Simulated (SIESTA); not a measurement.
# Energy of CS$_{2}$ along an even scaling of the cell

System: CS$_{2}$ (6 atoms in the cell).
Method: Kohn-Sham DFT of a periodic cell, PBEsol, PseudoDojo 0.4 standard, converted to PSML, no spin polarisation (SIESTA 5.4.2).

The 7 runs differ only in the geometry, by an even scaling of the cell at fixed fractional positions. The structure derives from a Materials Project entry.

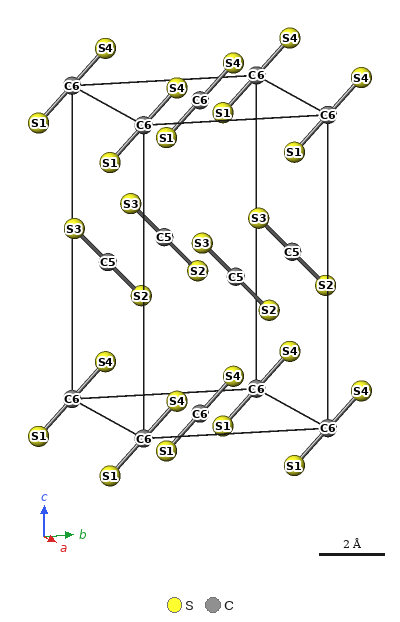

Figure 1. The structure of run 4 (ball-and-stick view of the cell 2 times as large as that of the calculation, set on its symmetry axes, seen slightly off an axis; atoms are numbered from 1 in the order of the input). An atom can appear more than once, as a periodic image.

### Input of run 4
```
SystemName                      CS2
SystemLabel                     CS2
NumberOfSpecies                 2
NumberOfAtoms                   6
%block ChemicalSpeciesLabel
  1  16 S
  2   6 C
%endblock ChemicalSpeciesLabel

LatticeConstant                 1.0 Ang
%block LatticeVectors
     3.6457880000    -2.9943140000     0.0000000000
     3.6457880000     2.9943140000     0.0000000000
     0.0000000000     0.0000000000     9.8512570000
%endblock LatticeVectors
AtomicCoordinatesFormat         Fractional
%block AtomicCoordinatesAndAtomicSpecies
     0.1815210000     0.8184790000     0.8868670000  1  S
     0.3184790000     0.6815210000     0.3868670000  1  S
     0.6815210000     0.3184790000     0.6131330000  1  S
     0.8184790000     0.1815210000     0.1131330000  1  S
     0.5000000000     0.5000000000     0.5000000000  2  C
     0.0000000000     0.0000000000     0.0000000000  2  C
%endblock AtomicCoordinatesAndAtomicSpecies

%block kgrid.MonkhorstPack
    6   0   0  0.0
    0   6   0  0.0
    0   0   3  0.0
%endblock kgrid.MonkhorstPack
XC.Functional                   GGA
XC.Authors                      PBEsol
PAO.BasisSize                   DZP
PAO.EnergyShift                 0.003 Ry
Mesh.Cutoff                     500 Ry
OccupationFunction              FD
ElectronicTemperature           0.05 eV
MaxSCFIterations                120
SCF.MustConverge                false
SCF.Mixer.Method                Pulay
SCF.Mixer.Weight                0.25
SCF.Mixer.History               8
SCF.DM.Tolerance                5.0e-05
SCF.H.Tolerance                 1.0e-03 eV
WriteForces                     true
Charge.Mulliken                 end
```

Command:
```bash
siesta CS2.fdf > CS2.out 2>&1
```

Run 2 differs from it as follows:
```diff
-     3.6457880000    -2.9943140000     0.0000000000
-     3.6457880000     2.9943140000     0.0000000000
-     0.0000000000     0.0000000000     9.8512570000
+     3.5965145544    -2.9538453365     0.0000000000
+     3.5965145544     2.9538453365     0.0000000000
+     0.0000000000     0.0000000000     9.7181155843
```

### Results, with one run withheld

| run | volume per atom (Å³) | free energy per atom, from the lowest run given (meV) | pressure (GPa) | gap on the mesh (eV) |
| --- | --- | --- | --- | --- |
| 1 | 33.697 | 49.97 | 5.02 | 3.47 |
| 2 | 34.414 | ? | ? | ? |
| 3 | 35.131 | 15.99 | 2.66 | 3.45 |
| 4 | 35.848 | 6.44 | 1.63 | 3.44 |
| 5 | 36.564 | 1.24 | 0.71 | 3.43 |
| 6 | 37.281 | 0.00 | −0.14 | 3.41 |
| 7 | 37.998 | 2.35 | −0.90 | 3.40 |

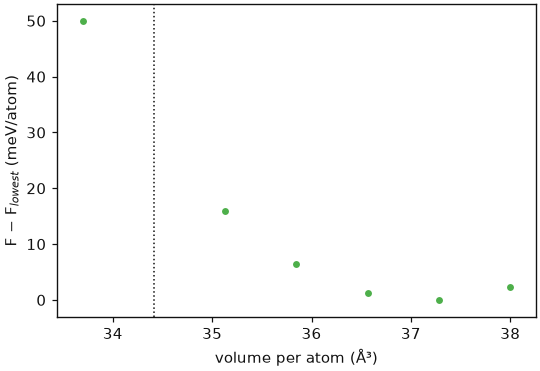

Figure 2. Free energy per atom of the runs given; the dotted line marks run 2.

Fit the runs given and predict run 2.

A cubic polynomial in V^(−2/3) (the Birch–Murnaghan form), fitted to the 6 runs given, misses them by under 0.01 meV per atom. With x = V^(−2/3) − 0.09165 Å⁻², it reads F = 4.6239 + 5057.7 x + 1.366e+06 x² − 5.7884e+05 x³ (meV per atom). At run 2 it gives 30.34 meV per atom, and the run itself gives 30.34. The slope of the fit gives a pressure −dF/dV of 3.78 GPa there, and the run prints 3.78 GPa. The fit has its minimum at 37.160 Å³ per atom, where V d²F/dV² gives 42.3 GPa. Cell shape and fractional positions are held, so this is the stiffness under even scaling; the relaxed bulk modulus wasn't computed and can be far lower in a crystal of layers, chains or molecules like this one. The gap on the mesh goes, without turning, from 3.47 eV in run 1 to 3.40 eV in run 7; run 2 has 3.46 eV. These are gaps of this functional on this mesh, which can miss the band edges; they aren't the measured gap.

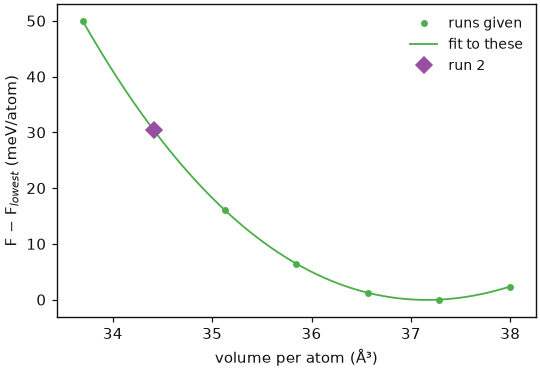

Figure 3. The fit and the withheld run.

### Some lines of the output (run 2)
```
[...]
outcell: Cell volume (Ang**3)        :    206.4817
stepf: Fermi-Dirac step function
siesta: Etot    =     -1519.272272
siesta: FreeEng =     -1519.272272
        iscf     Eharris(eV)        E_KS(eV)     FreeEng(eV)     dDmax    Ef(eV) dHmax(eV)
siesta: E_KS(eV) =            -1521.4053
siesta: E_KS - E_eggbox =     -1521.4053
siesta: Etot    =     -1521.405300
siesta: FreeEng =     -1521.405300
siesta:         Fermi =      -4.896884
siesta: Cell volume =        206.481730 Ang**3
    Orbital volume contribution        =           3.476319 eV
```

Notes: Points of doubt noted for this run: mulliken charges of long orbitals. With a small basis of atomic orbitals these values can differ much from converged plane-wave results.

Run times: 7 timed runs behind this (PBEsol single point; inputs of 6 atoms) needed 23 to 26 s of wall time each (median 25 s), on one thread of Intel Xeon Platinum 8488C (Sapphire Rapids). The hosts were shared, so the times are rough.
